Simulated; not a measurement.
# CH3Br2In: a few dozen steps of dynamics

Aim: follow CH3Br2In for 30 steps at constant energy (500 K) and see how far bonds stretch and how energy moves between motion and potential.

Computed with an electronic-structure code, Gaussian basis. Level: revPBE/def2-SVP.

### Step 1. Structure used throughout

The geometry comes from an earlier relaxation with PBE0-D4/def2-TZVP; it is a stationary point, not always the lowest conformer. In takes the def2 core potential; no spin-orbit term is included.

SMILES `[CH3][In]([Br])[Br]`, 7 atoms, charge 0, spin multiplicity 1.

Atoms are counted from 1 here; the program's logs count them from 0.

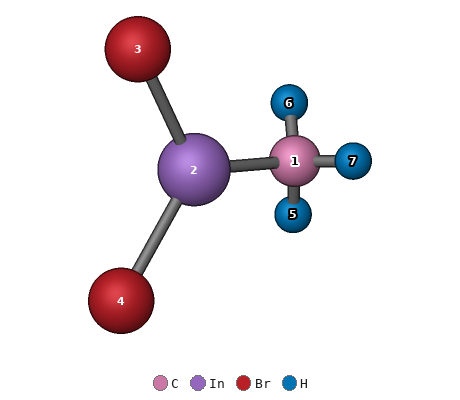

The structure; carbon pink, indium purple, bromine red, hydrogen blue; atoms are numbered from 1 in the order of the file.

Coordinates:

```xyz
7

C    -0.1424    1.1422   -0.0546
In    0.1119   -0.9695    0.0519
Br    1.9506   -2.0646    1.2755
Br   -1.3876   -2.5913   -1.0424
H    -1.1758    1.3688   -0.3109
H     0.1208    1.5824    0.9060
H     0.5225    1.5321   -0.8255
```

### Step 2. Dynamics

The input, in.yaml:

```yaml
crystal:
  periodic: [false, false, false]
  atoms:
    - {symbol: C, position_ang: [-0.142438, 1.142188, -0.054609]}
    - {symbol: In, position_ang: [0.111899, -0.969539, 0.051927]}
    - {symbol: Br, position_ang: [1.950649, -2.064622, 1.275482]}
    - {symbol: Br, position_ang: [-1.387566, -2.591290, -1.042422]}
    - {symbol: H, position_ang: [-1.175792, 1.368759, -0.310854]}
    - {symbol: H, position_ang: [0.120778, 1.582397, 0.905998]}
    - {symbol: H, position_ang: [0.522471, 1.532107, -0.825512]}
basis:
  gaussian: {orbitals: def2-SVP}
hamiltonian: {xc: {name: revPBE}}
md: {timestep: 1 fs, n_steps: 30, ensemble: nve, temperature: 500, initial_velocities: maxwell_boltzmann, seed: 197}
```

Launch:

```console
> dft run in.yaml --threads 4 --pin off --events-out ev --progress --plain --max-ram 10444MiB
```

Log, shortened:

```text
Functional definition: revPBE
  name "revPBE"
  cite "Zhang & Yang, Phys. Rev. Lett. 80, 890 (1998) doi:10.1103/PhysRevLett.80.890"
  cite "Perdew, Burke & Ernzerhof, Phys. Rev. Lett. 77, 3865 (1996) doi:10.1103/PhysRevLett.77.3865"
[...]
1338 factors; their error is unknown
[...]
mean field -146326.60340068 eV, -5377.4034912410 hartree, gradient 6.3e-5 eV, S^2 0.000000; 0 other end points of the search recorded, 0 dependent functions left out
[...]
reference -146326.60345543 eV, -5377.4034932528 hartree; 50, 50 occupied and 69, 69 virtual orbitals, 1338 factors
md step     0: t =     0.00 fs  T =   500.0 K  F+E_penalty+E_count = -146326.60340068 eV  E_kin = 0.323150 eV  conserved = -146326.28025069 eV  (26 SCF iters)
[...]
md step     7: t =     7.00 fs  T =   421.0 K  F+E_penalty+E_count = -146326.55246557 eV  E_kin = 0.272088 eV  conserved = -146326.28037741 eV  (28 SCF iters)
[...]
md step    14: t =    14.00 fs  T =   422.3 K  F+E_penalty+E_count = -146326.55200582 eV  E_kin = 0.272931 eV  conserved = -146326.27907484 eV  (28 SCF iters)
[...]
md step    21: t =    21.00 fs  T =   437.5 K  F+E_penalty+E_count = -146326.56202156 eV  E_kin = 0.282775 eV  conserved = -146326.27924687 eV  (27 SCF iters)
[...]
md step    28: t =    28.00 fs  T =   424.6 K  F+E_penalty+E_count = -146326.55400862 eV  E_kin = 0.274448 eV  conserved = -146326.27956014 eV  (29 SCF iters)
[...]
md step    29: t =    29.00 fs  T =   421.2 K  F+E_penalty+E_count = -146326.55196131 eV  E_kin = 0.272213 eV  conserved = -146326.27974879 eV  (28 SCF iters)
[...]
md step    30: t =    30.00 fs  T =   411.0 K  F+E_penalty+E_count = -146326.54532755 eV  E_kin = 0.265627 eV  conserved = -146326.27970008 eV  (27 SCF iters)
Total energy: -146326.54538231 eV, -5377.4013591051 hartree
Atom 0 at    -0.372531     1.225025     0.138520 Å, force     1.202669    -0.170837    -0.043434 eV/Å
Atom 1 at     0.180339    -0.946391    -0.030806 Å, force    -0.215342     0.778811     0.310593 eV/Å
Atom 2 at     1.938338    -2.094448     1.325115 Å, force     0.295467    -0.103446     0.092031 eV/Å
Atom 3 at    -1.427174    -2.609413    -1.010986 Å, force    -0.087112    -0.072595    -0.179627 eV/Å
Atom 4 at    -1.413767     1.169231    -0.121298 Å, force    -1.165031     0.171960    -0.164167 eV/Å
Atom 5 at    -0.215932     1.604160     1.172597 Å, force    -0.011617    -0.268437    -0.147022 eV/Å
Atom 6 at     0.158634     1.887010    -0.585378 Å, force    -0.019034    -0.335456     0.131627 eV/Å
Dipole moment:    -0.047423     0.683384    -0.099426 e Å
```

Wall time 17 s (4 threads of AMD EPYC 9R45, shared host).

### Step 3. The trajectory

Every 2 steps, with energies from the start:

```
time (fs)  T (K)  potential (meV)  conserved (meV)  C1–In2 (Å)
      0.0    500              0.0             0.00       2.130
      2.0    481             12.9             0.38       2.126
      4.0    419             54.0             1.90       2.125
      6.0    423             49.9             0.39       2.131
      8.0    400             65.3             0.97       2.142
     10.0    396             68.8             1.41       2.155
     12.0    436             41.3             0.05       2.168
     14.0    422             51.4             1.18       2.182
     16.0    428             47.8             1.23       2.198
     18.0    452             31.3             0.17       2.214
     20.0    437             42.2             1.34       2.228
     22.0    443             37.9             0.85       2.238
     24.0    448             34.0             0.51       2.243
     26.0    431             45.5             1.09       2.246
     28.0    425             49.4             0.69       2.247
     30.0    411             58.1             0.55       2.247
```

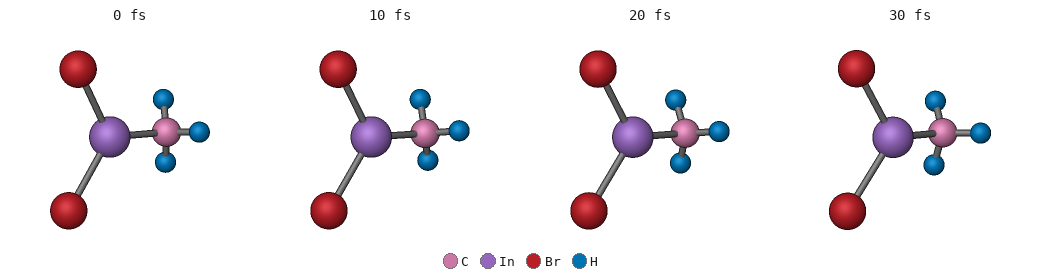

Four frames; sticks are those of the first frame.

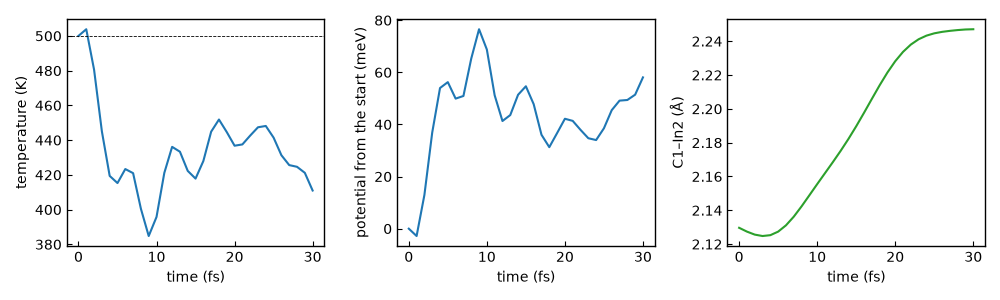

Temperature (the set value dashed), potential energy and the bond that swings most.

Positions (Å) and forces (eV/Å) at 30.0 fs:

```xyz
7

C    -0.373    1.225    0.139    1.203   -0.171   -0.043
In    0.180   -0.946   -0.031   -0.215    0.779    0.311
Br    1.938   -2.094    1.325    0.295   -0.103    0.092
Br   -1.427   -2.609   -1.011   -0.087   -0.073   -0.180
H    -1.414    1.169   -0.121   -1.165    0.172   -0.164
H    -0.216    1.604    1.173   -0.012   -0.268   -0.147
H     0.159    1.887   -0.585   -0.019   -0.335    0.132
```

### Step 4. Summary of results

```
                              quantity                          value
                                length             30 steps of 1.0 fs
     temperature, first and last frame                     500, 411 K
              temperature, second half  mean 435 K, from 411 to 452 K
                swing of the potential                         79 meV
largest change of the conserved energy                       2.10 meV
                       range of C1–In2               2.125 to 2.247 Å
```

From 500 K at the start the temperature swings between 385 and 504 K: with 7 atoms there is no steady value. The conserved energy moves by 2.10 meV, 2.6 % of the potential's swing, so the step is short enough for this stretch. C1–In2 swings most, by 0.12 Å; no bond breaks. A run of 30 fs gives no averages.
